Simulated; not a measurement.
# A convergence test on MgH2 (P4_2/mnm): k mesh of the hybrid

Wanted: the cheapest k mesh of the hybrid that holds the HSE06 gap of MgH2 (P4_2/mnm).

Calculated with the unnamed code; DFT, HSE06, plane waves, PAW.

### Step 1. The structure

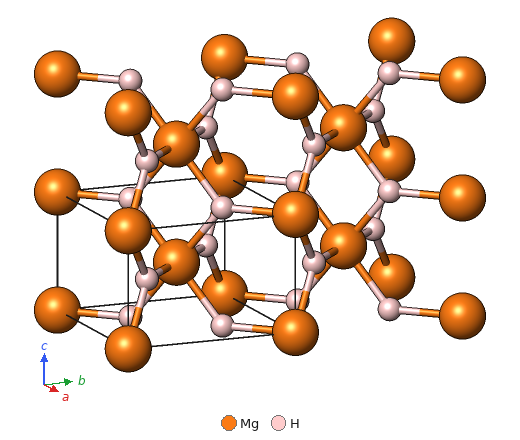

Start, viewed slightly off an axis; magnesium orange, hydrogen pink. 1×2×2 cells are drawn. Some periodic images of atoms are drawn too.

Structure file:

```cif
data_structure
_symmetry_space_group_name_H-M 'P4_2/mnm'
_symmetry_Int_Tables_number 136
_cell_length_a 4.5168
_cell_length_b 4.5168
_cell_length_c 3.0205
_cell_angle_alpha 90.000
_cell_angle_beta 90.000
_cell_angle_gamma 90.000
_cell_volume 61.62
loop_
_atom_site_label
_atom_site_type_symbol
_atom_site_symmetry_multiplicity
_atom_site_Wyckoff_symbol
_atom_site_fract_x
_atom_site_fract_y
_atom_site_fract_z
_atom_site_occupancy
Mg1 Mg 2 a 0.00000 0.00000 0.00000 1
H1 H 4 f 0.30600 0.30600 0.00000 1
```

The cell and positions come from the Crystallography Open Database and are kept as given unless a step says otherwise. The default PAW set here is soft_2. Its files were made with PBE.

### Step 2. k mesh of the hybrid: 2×2×2

Input file input.yaml:

```yaml
crystal:
  lattice:
    - [4.5168, 0.0, 0.0]
    - [0.0, 4.5168, 0.0]
    - [0.0, 0.0, 3.0205]
  atoms:
    - { symbol: Mg, position: [0.0, 0.0, 0.0] }
    - { symbol: Mg, position: [0.5, 0.5, 0.5] }
    - { symbol: H, position: [0.306, 0.306, 0.0] }
    - { symbol: H, position: [0.194, 0.806, 0.5] }
    - { symbol: H, position: [0.694, 0.694, 0.0] }
    - { symbol: H, position: [0.806, 0.194, 0.5] }
kpoints:
  mp_grid: { grid: [2, 2, 2] }
  band_path:
    path:
      - [0.0, 0.0, 0.0]
      - [0.0, 0.5, 0.0]
      - [0.5, 0.5, 0.0]
      - [0.0, 0.0, 0.5]
      - [0.0, 0.5, 0.5]
      - [0.5, 0.5, 0.5]
      - [0.1666666667, 0.1666666667, 0.125]
      - [0.4, 0.4, 0.5]
      - [0.35, 0.35, 0.5]
    npoints: 1
hamiltonian:
  xc: hse06
scf:
  occupations: { method: fixed }
  n_extra_bands: 6
output:
  eigenvalues: true
  write_density: true
  write_potential: true
  elf: true
  volumetric_format: npy
```

Command:

```
$ dft run input.yaml --threads 3 --pin off --max-ram 92160MiB --backend cuda --events-out ev --progress --plain --runs-dir out --devices 1 --max-vram 13GiB  # rebuilt from the run's record
```

Numbers of over 12 decimals in the logs are rounded to 6 here.

What it wrote:

```text
scf.n_extra_bands = 6 over 12 filled bands (N_el = 24.0): the run solves 18 bands
exact exchange: scf.exx.singularity resolves to wigner_seitz, which cuts the screened interaction at the faces of the exchange supercell's Wigner-Seitz cell, so that each pair interacts once, at the shortest of its separations (the periodic images that this leaves out come, for a point-like exchange hole, to about 0.107 eV on a filled level). The cut falls within the interaction's reach, and what an exchange supercel [...]
GPUs: using 1 of 1 available (devices: 1).
Engine: dft, x86_64-unknown-linux-gnu
Pseudopotentials: kind: paw
Pseudopotential: Mg, paw, valence charge 10, recommended cutoff 420 eV (normal), Mg.paw
Pseudopotential: H, paw, valence charge 1, recommended cutoff 420 eV (normal), H.paw
Functional definition: HSE06
  parameter a = 0.25
  parameter omega = 0.11/bohr
  exchange = pbe_x - a*pbe_x_sr(omega) + a*exact_x_sr(omega)
  correlation = pbe_c
davidson cushion auto → on  (no smearing: the cushion is to keep the highest requested band from converging to the state above it; pin scf.eigensolver.cushion to override)
device memory: the entry about to start is reckoned to put 0.9 GiB on a device that reports 53.4 GiB free (of which the cap on the GPU budget leaves the run 13.0 GiB)
GPU FFT provider: cuFFT
GPU libraries: cuBLAS 13.8.2, cuFFT 12.4.0, cuSOLVER 12.3.4
Crystal: 6 atoms, lattice volume = 61.623 Å³
Basis set: ecut = 420 eV, 1195 PW (Γ)
Bands: 18, of which v1, the nominal top of the filled ones, is band 12 counted from 1 (11 counted from 0)
Symmetry: 16 space group operations
Space group: P42/mnm (ITA 136), of the structure as read, at distance tolerance 3.9e-5 Å
k-points: 6 of 8
Non-local potential: Mg, projectors of the file, l = 0: 3, l = 1: 2, l = 2: 1
Non-local potential: H, projectors of the file, l = 0: 2, l = 1: 1
PAW form: soft (Blöchl's): semilocal exchange-correlation on the pseudo side does not see the compensation charge
PAW frozen core: Mg, regenerated for the run's functional, and the local potential with it (the file was generated under x = pbe(κ = 0.804, μ = 0.219515), c = pbe(β = 0.066725))
PAW one-centre angular grid: Mg, 110 points (default); XC on 96 Gauss nodes
PAW one-centre angular grid: H, 110 points (default); XC on 64 Gauss nodes
Initial density: superposition of atomic densities (neutral atoms: chi_scale 0, normalization atom), corrected by the library's trained network
Initial wavefunctions: pseudopotential atomic-orbital guess
GPU buffer pool allocated for 24576 grid points (all kernels)
GPU transforms: local potential and band sums: pruned to the plane-wave sphere, on 32×32×24
Functional: x = pbe(κ = 0.804, μ = 0.219515), c = pbe(β = 0.066725), warm-up for x = pbe(κ = 0.804, μ = 0.219515) + 0.25 (exact − pbe) at short range (hse, ω = 0.207870 Å⁻¹), c = pbe(β = 0.066725); HSE06 as pw.x's `hse` composes it (authors' and Libxc's form: `xc: wpbeh`)
SCF iter   1: F=—  HF=-3911.983194 eV  |F-HF|=—  |Δ(HF+E_count)|=         —  Δρ=1.11e-3  dr2=7.97e-4  ethr=1.77e-3  ⟨swp⟩=4.0  Hψ=790  notcnv=0
preconditioner: auto → none  [insulator: Δε(μ)=3.924 eV  Ē_g=10.272 eV  n_scr=10 (ndim 8)  ℏωp=13.4 eV  f_vac=0.000]
SCF iter   2: F=-3911.983533 eV  HF=-3911.983423 eV  |F-HF|=1.10e-4  |Δ(HF+E_count)|=   2.29e-4  Δρ=4.84e-4  dr2=1.54e-4  ethr=3.32e-6  ⟨swp⟩=5.2  Hψ=299  notcnv=0  defer=8
SCF 1 stopped early in 2 iterations: F = -3911.983533 eV  dr2 = 1.54e-4
  greatest PAW one-centre occupation: 1.000 electrons in one spin orbital (limit 2), on the Mg atom at site 0 (counted from 0), in its partial waves of l = 0
device memory: the entry about to start is reckoned to put 1.5 GiB on a device that reports 53.4 GiB free (of which the cap on the GPU budget leaves the run 13.0 GiB)
GPU FFT provider: cuFFT
GPU libraries: cuBLAS 13.8.2, cuFFT 12.4.0, cuSOLVER 12.3.4
Initial density: handed on by an earlier stage of this run
[...]
preconditioner: auto → none  [insulator: Δε(μ)=5.064 eV  Ē_g=11.730 eV  n_scr=10 (ndim 8)  ℏωp=13.4 eV  f_vac=0.000]
SCF iter   2: F=—  HF=-3912.875223 eV  |F-HF|=—  |Δ(HF+E_count)|=   2.51e-3  Δρ=1.29e-3  dr2=8.48e-4  ethr=6.42e-6  ⟨swp⟩=3.0  Hψ=290  notcnv=0
iter 3 solved again at ethr=6.57e-8 eV; its pass at ethr=2.06e-6 eV (dr2=1.58e-5 eV) is discarded
SCF iter   3: F=—  HF=-3912.875157 eV  |F-HF|=—  |Δ(HF+E_count)|=   6.62e-5  Δρ=2.50e-4  dr2=3.44e-4  ethr=6.57e-8  ⟨swp⟩=2.8  Hψ=545  notcnv=0
SCF iter   4: F=—  HF=-3912.878554 eV  |F-HF|=—  |Δ(HF+E_count)|=   3.40e-3  Δρ=3.51e-4  dr2=5.15e-5  ethr=6.51e-8  ⟨swp⟩=4.2  Hψ=445  notcnv=0
SCF iter   5: F=—  HF=-3912.878530 eV  |F-HF|=—  |Δ(HF+E_count)|=   2.39e-5  Δρ=2.67e-5  dr2=4.22e-6  ethr=6.51e-8  ⟨swp⟩=3.2  Hψ=343  notcnv=0
SCF iter   6: F=-3912.878559 eV  HF=-3912.878560 eV  |F-HF|=6.82e-7  |Δ(HF+E_count)|=   3.04e-5  Δρ=4.97e-5  dr2=1.30e-6  ethr=7.01e-10  ⟨swp⟩=4.8  Hψ=427  notcnv=0
SCF 2 stopped early in 6 iterations: F = -3912.878559 eV  dr2 = 1.30e-6
  greatest PAW one-centre occupation: 1.000 electrons in one spin orbital (limit 2), on the Mg atom at site 1 (counted from 0), in its partial waves of l = 0
hybrid outer 1: dexx = +3.545e-3 eV, tail = 4.42e-5 eV
GPU FFT provider: cuFFT
GPU libraries: cuBLAS 13.8.2, cuFFT 12.4.0, cuSOLVER 12.3.4
GPU buffer pool allocated for 24576 grid points (all kernels)
GPU transforms: local potential and band sums: pruned to the plane-wave sphere, on 32×32×24
Exchange kernel: α = 0.2500, screened, ω = 0.2079 Å⁻¹, Wigner–Seitz truncation, v(0) = 748.2581 eV·Å³, q-mesh 2×2×2, nearest image of the exchange supercell L = 6.04 Å, pair-density grid 30×30×20, without the augmentation charges, whose exchange is taken in its separable form by FFT convolution over the k-point mesh (sized by the pseudopotential files, 32×32×24 at the most), smooth part of the exact exchange by density-matrix convolution in up to 216.5 MiB of GPU memory as planned if the GPU has room (build and FFT work areas not counted)
Frozen-core exchange: fock
SCF iter   1: F=—  HF=-3912.878439 eV  |F-HF|=—  |Δ(HF+E_count)|=         —  Δρ=3.91e-5  dr2=7.38e-7  ethr=9.21e-7  ⟨swp⟩=2.0  Hψ=240  notcnv=0
preconditioner: auto → none  [insulator: Δε(μ)=5.097 eV  Ē_g=11.743 eV  n_scr=10 (ndim 8)  ℏωp=13.4 eV  f_vac=0.000]
iter 2 solved again at ethr=4.77e-11 eV; its pass at ethr=2.88e-9 eV (dr2=1.14e-8 eV) is discarded
SCF iter   2: F=-3912.878438 eV  HF=-3912.878438 eV  |F-HF|=2.12e-8  |Δ(HF+E_count)|=   3.66e-7  Δρ=7.63e-6  dr2=3.91e-8  ethr=4.77e-11  ⟨swp⟩=2.8  Hψ=597  notcnv=0  defer=2
SCF 3 converged in 2 iterations: F = -3912.878438 eV  dr2 = 3.91e-8
hybrid outer 2: dexx = +1.309e-7 eV, tail = 1.04e-7 eV, Δε = 1.52e-3 eV (about 1.68e-4 eV left of the loop's levels)
device memory: the entry about to start is reckoned to put 0.4 GiB on a device that reports 53.3 GiB free (of which the cap on the GPU budget leaves the run 13.0 GiB)
NSCF: frozen V_eff on 9 k-points, pencils in batches of 32, up to order 80
hybrid SCF converged: 2 outer / 8 inner (+2 warm-up), last move |dexx| = 1.31e-7 eV, tail = 1.04e-7 eV
Stability not checked: this state was not tested for a lower state beside it, because the functional holds exact exchange (a hybrid, or Hartree-Fock), whose exchange loop this test does not read (fock_operator; see scf.lower_state_search)
Free energy (F): -3912.878439 eV
Frozen-core exchange: fock
Harris-Foulkes:  -3912.878439 eV  (|F-HF|=2.12e-8)
Internal energy: -3912.878439 eV  (E = F + TS)
E sigma→0 (E₀):  -3912.878439 eV
Fermi energy:    0.942029 eV
--- Per-component energies (eV) ---
  E_band       = -826.630094
  E_kinetic    = 208.471181
  E_local      = -3455.463086  (includes V_loc(G=0)·N_el)
  E_nonlocal   = 194.631391
  E_hartree    = 1240.748806
  E_xc         = -77.808356
  E_vxc        = -99.288643  (∫ρ·V_xc dr)
  E_exx        = -110.128915  (= α·E_x^exact, valence–valence)
  E_paw        = -494.119399  (= ΣΔE_a)
  E_vpaw       = 63.783831  (= ΣTr[D̂ρ^β])
  E_aug_tail   = -0.005255  (compensation charges beyond the density's cutoff)
  E_ewald      = -1419.135044
  E_core_change = -0.069762  (= ΣΔE_core)
  E_smearing   = -0.000000  (= −TS)
  E_closure    = -0.000000  (closes the sum)
  Σ components = -3912.878439   (vs F -3912.878439, Δ=0.00e0)
--- Band table (eV; the first three rows and the last of 6) ---
  k-point 0: bands = [... 8 lower, -5.9898, -0.5042, -0.5042, 0.6108, 6.8382, 7.3116, 11.4935, 11.4935, ... 2 higher]
  k-point 1: bands = [... 8 lower, -2.2469, -2.2469, 0.9420, 0.9420, 8.5777, 8.5777, 9.0771, 9.0771, ... 2 higher]
  k-point 2: bands = [... 8 lower, -4.1824, -4.1824, 0.5315, 0.5315, 7.5187, 7.5187, 12.4486, 12.4486, ... 2 higher]
  k-point 5: bands = [... 8 lower, -1.0495, -1.0495, 0.0087, 0.0087, 6.0389, 6.0389, 6.2918, 6.2918, ... 2 higher]
```

The job ended after 13 s (1 × NVIDIA H100 80GB HBM3 (shared by 6 runs) with 3 threads of AMD EPYC 7R13 (Zen 3), shared host; peak memory 1.1 GiB).

This step gave:

```yaml
gap: 4.792 eV
valence_top_at: k = (0.167, 0.167, 0.125)
conduction_bottom_at: k = (0.400, 0.400, 0.500)
least_direct_gap: 5.721 eV
exact_exchange_fraction: 0.25
```

The gap is indirect, with the least direct gap 0.93 eV higher.

### Step 3. k mesh of the hybrid: 2×2×4

Edit input.yaml of step 2 so:

```diff
@@ -13,3 +13,3 @@
 kpoints:
-  mp_grid: { grid: [2, 2, 2] }
+  mp_grid: { grid: [2, 2, 4] }
   band_path:
@@ -33,5 +33 @@
   eigenvalues: true
-  write_density: true
-  write_potential: true
-  elf: true
-  volumetric_format: npy
```

What it wrote:

```text
[...]
GPUs: using 1 of 1 available (devices: 1).
[...]
GPU FFT provider: cuFFT
GPU libraries: cuBLAS 13.8.2, cuFFT 12.4.0, cuSOLVER 12.3.4
Crystal: 6 atoms, lattice volume = 61.623 Å³
Basis set: ecut = 420 eV, 1195 PW (Γ)
Bands: 18, of which v1, the nominal top of the filled ones, is band 12 counted from 1 (11 counted from 0)
Symmetry: 16 space group operations
[...]
k-points: 9 of 16
[...]
Fermi energy:    0.962040 eV
[...]
--- Band table (eV; the first three rows and the last of 9) ---
  k-point 0: bands = [... 8 lower, -5.9952, -0.5353, -0.5353, 0.5775, 6.8352, 7.3067, 11.4871, 11.4871, ... 2 higher]
  k-point 1: bands = [... 8 lower, -4.9687, 0.1062, 0.1062, 0.2970, 7.4188, 7.8981, 9.8716, 11.3068, ... 2 higher]
  k-point 2: bands = [... 8 lower, -2.2165, -2.2165, 0.9620, 0.9620, 8.5705, 8.5705, 9.0460, 9.0460, ... 2 higher]
  k-point 8: bands = [... 8 lower, -1.0234, -1.0234, 0.0374, 0.0374, 6.0258, 6.0258, 6.2727, 6.2727, ... 2 higher]
[key lines of the parts left out:]
Free energy (F): -3912.992656 eV
```

Run time: 12 s. Hardware: 1 × NVIDIA H100 80GB HBM3 (shared by 6 runs) with 3 threads; peak memory 1.1 GiB; 11 s of CPU time.

Numbers from this step:

| Item | Value |
| --- | --- |
| gap | 4.811 eV |
| valence top at | k = (0.167, 0.167, 0.125) |
| conduction bottom at | k = (0.400, 0.400, 0.500) |
| least direct gap | 5.681 eV |

The gap is 4.811 eV, +0.019 eV from the run before at this level.

### Step 4. The series

Differences are against the last row; a negative gap means that bands overlap, and a run with a band path holds that path's time. Times are wall times on 1 × NVIDIA H100 80GB HBM3 (shared by 6 runs) with 3 threads of AMD EPYC 7R13 (Zen 3), shared host, good to a factor of about two.

| k mesh of the hybrid | gap (eV) | direct gap (eV) | gap error (eV) | energy error (meV/atom) | irreducible k | time |
| --- | --- | --- | --- | --- | --- | --- |
| 2×2×2 | 4.792 | 5.721 | −0.019 | +19.0 | 6 | 13 s |
| 2×2×4 | 4.811 | 5.681 | +0.000 | +0.0 | 9 | 12 s |

### Step 5. Results

```json
{"2×2×2": "4.792 eV", "2×2×4": "4.811 eV"}
```

**Reading.** The gap holds to 0.02 eV from 2×2×2 on, the cheapest setting tried. At 2×2×2 the gap is off by −0.019 eV and the energy by +19 meV/atom. The gap is read over the mesh and added points near the edges, so meshes differ mainly through the density and, for a hybrid, the exchange operator.

[Paths, hosts, dates, memory and timing lines, banners, echoed tables and standing remarks are left out of the program output.]

[Logs are printed without paths, hosts, clocks, repeated set-up lines and the standing remarks that a program may print on its own settings, such as how far it seeks lower states.]

[Runs of the session that timed out or met a known fault of the program may be left out.]

[Cells called generated may have been cut or substituted from an entry of the Crystallography Open Database or the Materials Project.]

[Hosts, paths, dates, database ids (printed as entryN), source tags and the programs' standing remarks are cut or masked in the printed files.]
